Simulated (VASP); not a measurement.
# Al2Cl: structure and properties in VASP, part 5 of 5

Aim: relax Al2Cl, then compute properties on the relaxed cell. The cell is invented: other elements were put on sites of a known structure type. It may not be a known or stable phase.

VASP 6.6.1, plane waves and PAW; the level of theory is named at each step.

Still holding for the runs below: This run has no spin polarisation. Its electron count is odd, so without a moment it is a metal by construction.

So far. Step 6 (Total and projected DOS (revTPSS + D4)): The finer mesh and the other smearing move the Fermi level by -0.06 eV from the 6×6×6 run, one measure of the sampling error in the zero of the bands above. Step 7 (Band structure (TB-mBJ)): There is no gap at this level.

### 8. Zone-centre phonons (revTPSS + D4) (continued)

Level of this step: revTPSS with D4; plane waves and PAW (Al, Cl); invented cell (VASP).

OUTCAR, selected parts (step 8):

```text
   k-points           NKPTS =     47   k-points in BZ     NKDIM =     47   number of bands    NBANDS=     12

   NELECT =      13.0000    total number of electrons

 E-fermi :   3.4704

 k-point     1 :       0.0000    0.0000    0.0000
  band No.  band energies     occupation
    ...
      2      -2.3008      2.00000
      3      -1.4002      2.00000
      4      -1.4002      2.00000
      5      -1.3997      2.00000
      6       2.7791      2.00001
      7       3.8121     -0.03636
      8       3.8125     -0.03621
      9       3.8125     -0.03621
     10       7.7208      0.00000
     11       7.7215      0.00000
    ...

  DFT-D4 for vdW energy calculation

  Edisp (eV):   -1.27221

  Total       0.02631     0.02658     0.02658     0.00000     0.00000     0.00000
  in kB       0.50005     0.50506     0.50506     0.00000     0.00000     0.00000
  external pressure =        0.50 kB  Pullay stress =        0.00 kB

 POSITION                                       TOTAL-FORCE (eV/Angst)
 -----------------------------------------------------------------------------------
      1.74011      1.74011      1.74011         0.009097      0.000000      0.000000
      5.22032      5.22032      5.22032         0.009097      0.000000      0.000000
     -0.01500      0.00000      0.00000        -0.018193      0.000000      0.000000
 -----------------------------------------------------------------------------------
    total drift:                               -0.000417     -0.000000     -0.000000

  FREE ENERGIE OF THE ION-ELECTRON SYSTEM (eV)
  ---------------------------------------------------
  free  energy   TOTEN  =       -12.8910817536 eV

  energy  without entropy=      -12.8911365939  energy(sigma->0) =      -12.89110003

 Eigenvectors and eigenvalues of the dynamical matrix
 ----------------------------------------------------

   1 f  =    4.325459 THz    27.177660 2PiTHz  144.281779 cm-1    17.888653 meV
             X         Y         Z           dx          dy          dz
      1.740106  1.740106  1.740106    -0.665508   -0.049450    0.233781
      5.220318  5.220318  5.220318     0.665508    0.049450   -0.233781
      0.000000  0.000000  0.000000     0.000000   -0.000000    0.000000

   2 f  =    4.325459 THz    27.177660 2PiTHz  144.281779 cm-1    17.888653 meV
             X         Y         Z           dx          dy          dz
      1.740106  1.740106  1.740106     0.000000   -0.691800   -0.146331
      5.220318  5.220318  5.220318    -0.000000    0.691800    0.146331
      0.000000  0.000000  0.000000     0.000000   -0.000000   -0.000000

   3 f  =    4.325459 THz    27.177660 2PiTHz  144.281779 cm-1    17.888653 meV
             X         Y         Z           dx          dy          dz
      1.740106  1.740106  1.740106    -0.238954    0.137722   -0.651102
      5.220318  5.220318  5.220318     0.238954   -0.137722    0.651102
      0.000000  0.000000  0.000000     0.000000   -0.000000    0.000000

   4 f  =    0.014212 THz     0.089295 2PiTHz    0.474052 cm-1     0.058775 meV
             X         Y         Z           dx          dy          dz
      1.740106  1.740106  1.740106     0.530993    0.146027    0.018833
      5.220318  5.220318  5.220318     0.530993    0.146027    0.018833
      0.000000  0.000000  0.000000     0.603900    0.166077    0.021419

   5 f  =    0.014212 THz     0.089295 2PiTHz    0.474052 cm-1     0.058775 meV
             X         Y         Z           dx          dy          dz
      1.740106  1.740106  1.740106     0.146564   -0.517493   -0.119799
      5.220318  5.220318  5.220318     0.146564   -0.517493   -0.119799
      0.000000  0.000000  0.000000     0.166688   -0.588547   -0.136247

   6 f  =    0.014212 THz     0.089295 2PiTHz    0.474052 cm-1     0.058775 meV
             X         Y         Z           dx          dy          dz
      1.740106  1.740106  1.740106    -0.014060    0.120452   -0.537518
      5.220318  5.220318  5.220318    -0.014060    0.120452   -0.537518
      0.000000  0.000000  0.000000    -0.015991    0.136991   -0.611321

   7 f/i=    3.691379 THz    23.193617 2PiTHz  123.131144 cm-1    15.266309 meV
             X         Y         Z           dx          dy          dz
      1.740106  1.740106  1.740106    -0.280079    0.266678   -0.216349
      5.220318  5.220318  5.220318    -0.280079    0.266678   -0.216349
      0.000000  0.000000  0.000000     0.492531   -0.468965    0.380459

   8 f/i=    3.691379 THz    23.193617 2PiTHz  123.131144 cm-1    15.266309 meV
             X         Y         Z           dx          dy          dz
      1.740106  1.740106  1.740106     0.140611   -0.165645   -0.386210
      5.220318  5.220318  5.220318     0.140611   -0.165645   -0.386210
      0.000000  0.000000  0.000000    -0.247270    0.291295    0.679168

   9 f/i=    3.691379 THz    23.193617 2PiTHz  123.131144 cm-1    15.266309 meV
             X         Y         Z           dx          dy          dz
      1.740106  1.740106  1.740106    -0.313293   -0.312750    0.020075
      5.220318  5.220318  5.220318    -0.313293   -0.312750    0.020075
      0.000000  0.000000  0.000000     0.550940    0.549984   -0.035303

 ELASTIC MODULI CONTR FROM IONIC RELAXATION (kBar)
 Direction    XX          YY          ZZ          XY          YZ          ZX
 --------------------------------------------------------------------------------
 XX          -0.0000      0.0000     -0.0000     -0.0000     -0.0000     -0.0000
 YY           0.0000     -0.0000      0.0000     -0.0000      0.0000      0.0000
 ZZ          -0.0000      0.0000     -0.0000      0.0000      0.0000     -0.0000
 XY          -0.0000     -0.0000      0.0000    -69.3435      0.0000      0.0000
 YZ          -0.0000      0.0000      0.0000      0.0000    -69.3435      0.0000
 ZX          -0.0000      0.0000     -0.0000      0.0000      0.0000    -69.3435
 --------------------------------------------------------------------------------

[... 6 parts as in an earlier step ...]

[... 10 further parts left out ...]
```

CONTCAR:

```
Al2Cl
   1.00000000000000
     0.0000000000000000    3.4802119081999998    3.4802119081999998
     3.4802119081999998    0.0000000000000000    3.4802119081999998
     3.4802119081999998    3.4802119081999998    0.0000000000000000
  Al              Cl
     2     1
Direct
     0.2500000000000000    0.2500000000000000    0.2500000000000000
     0.7500000000000000    0.7500000000000000    0.7500000000000000
     0.0021550411865233   -0.0021550411865233   -0.0021550411865233
```

The last energy, forces, stress and levels in OUTCAR belong to the last displaced cell, not to the cell of POSCAR.

This step gave:

```
bands                     : 12
irreducible k-points      : 47
pressure of the cell      : 0.04327 GPa
largest force of the cell : 0 eV/Å
```

The modes at Γ (shares of kinetic energy by element, %) (negative means imaginary):

```tsv
mode	frequency (cm⁻¹)	symmetry	Al %	Cl %
1	-123.1	T1u	39	61
2	-123.1	T1u	39	61
3	-123.1	T1u	39	61
4	0.5	acoustic	61	39
5	0.5	acoustic	61	39
6	0.5	acoustic	61	39
7	144.3	T2g	100	0
8	144.3	T2g	100	0
9	144.3	T2g	100	0
```

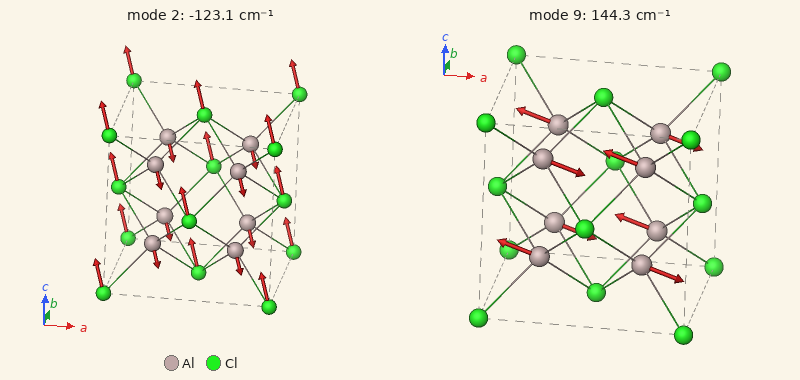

Displacement patterns of modes 2 and 9 at Γ; arrows are exaggerated. Some periodic images of atoms are drawn too.

The three acoustic modes lie within 0.5 cm⁻¹ of zero, but 3 optical modes are imaginary, so the cell is a saddle point and not a minimum. By the characters of their eigenvectors the optical modes sort into (cm⁻¹) Raman active: T2g 144; infrared active: T1u 123i. With a centre of inversion no mode is active in both.

### 9. Summary of results

| Quantity | Value |
| --- | --- |
| relaxed volume | 28.10 Å³/atom |
| relaxed conventional cell a, b, c | 6.960, 6.960, 6.960 Å |
| space group after relaxing, within 0.02 Å | Fm-3m (No. 225) |
| band gap | none, a metal |
| DOS at the Fermi level | 1.38 states/eV/cell |
| band gap (TB-mBJ) | none, a metal |
| highest zone-centre mode | 144 cm⁻¹ |
| imaginary zone-centre modes | 3, down to 123i cm⁻¹ |

**Reading.** With revTPSS + D4, Al2Cl relaxes to 28.10 Å³/atom in space group Fm-3m (held by the symmetry of the run) and comes out as a metal. Band structure (revTPSS + D4): Of the bands kept, 2 cross the Fermi level on this path. Band structure (TB-mBJ): Of the bands kept, 2 cross the Fermi level on this path. Zone-centre phonons (revTPSS + D4): The highest mode in this list at Γ, 144.3 cm⁻¹, is mostly motion of Al (100 % of the kinetic energy). 3 modes are imaginary, down to 123.1i cm⁻¹: the energy falls along them. The other levels ran on the cell relaxed with revTPSS + D4, and without spin-orbit coupling unless named. The k-sampling is coarse for a metal, so the Fermi level, pressures and the shape of the cell carry errors. With an odd electron count and no spin the cell is a metal by construction. Imaginary modes at Γ mean that the cell would distort to a lower symmetry. No search among competing phases was made. All values are for a static lattice at zero temperature.

Wall times in the study that this comes from, which may hold more runs than are used here (VASP, Al2Cl, 3 atoms, cutoff 400 eV), all on 1 MPI rank of Intel Xeon 6975P-C (Granite Rapids), shared host:

| run | level | k-mesh | wall time |
| --- | --- | --- | --- |
| cell relaxation | – | 5×5×5 | 64 s |
| cell relaxation | – | 6×6×6 | 39 s |
| SCF | – | 6×6×6 | 18 s |
| SCF and bands | – | 6×6×6 | 1.8 min |
| SCF and DOS | – | 8×8×8 | 37 s |
| SCF and bands | TB-mBJ | 6×6×6 | 43 s |
| finite displacements | – | 10×10×10 | 4.5 min |

[Lines on the potential files, build, host, timing and source positions are cut from VASP's logs without a mark.]

[Logs are printed without paths, hosts, clocks, repeated set-up lines and the standing remarks that a program may print on its own settings, such as how far it seeks lower states.]

[Hosts, paths, dates, database ids (printed as entryN), source tags and the programs' standing remarks are cut or masked in the printed files.]

[A measured line is paired with the nearest computed mode of its activity, which favours agreement.]

[In band tables of VASP the shares of atoms and orbitals are scaled to a sum of 1 inside the atoms' spheres.]
